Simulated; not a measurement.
# How phonons limit the conductivity of Ag

Silver (Ag) in the cubic space group Fm3̄m; a = 4.151 Å. Computed with PBE: phonons by linear response on 4 × 4 × 4 wavevectors and couplings interpolated to a 24 × 24 × 24 mesh, at the computed lattice constants.

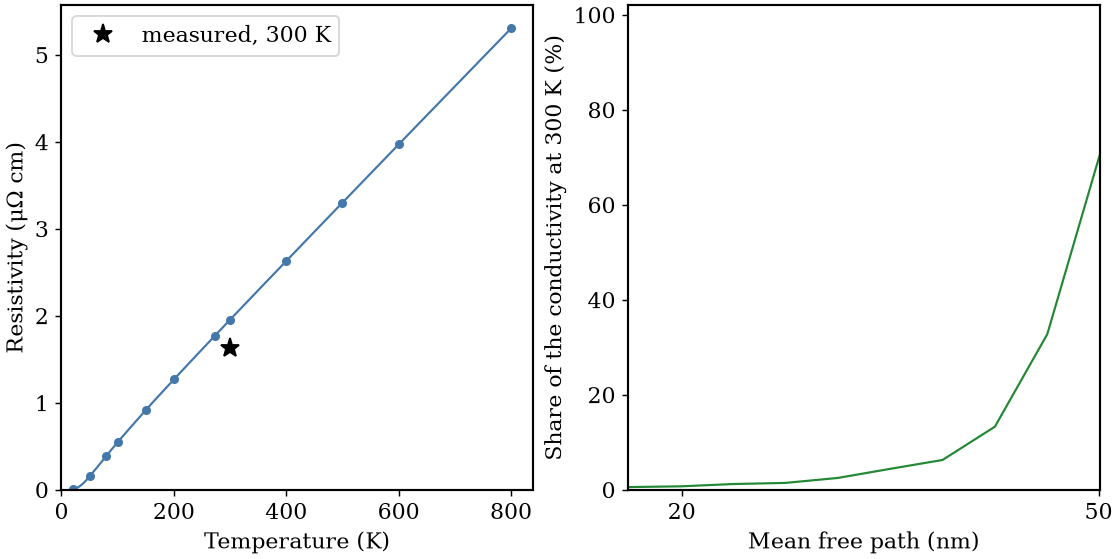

At 300 K scattering by phonons gives 1.96 μΩ cm. The measured resistivity of Ag is 1.63 μΩ cm, so the calculation is 20 % too high. Above room temperature the resistivity rises as T to the power 1.02, in proportion to T, as the number of phonons does. Between 20 and 50 K the resistivity rises as T to the power 3.6: fewer phonons are excited, and those that are scatter electrons through small angles. At 300 K electrons with mean free paths under 45 nm carry half of the current; wires thinner than that conduct clearly worse than the bulk. Impurities, defects and surfaces, which add to the resistivity of a real sample, are left out.

Measured cost: 3.4 min on 4 threads of Arm Neoverse V2, shared host (DFPT phonons and electron-phonon coupling, PBE, Ag, 1 atom, k-mesh 16×16×16, cutoff 420 eV, q-mesh 4×4×4, dense mesh 24×24×24).
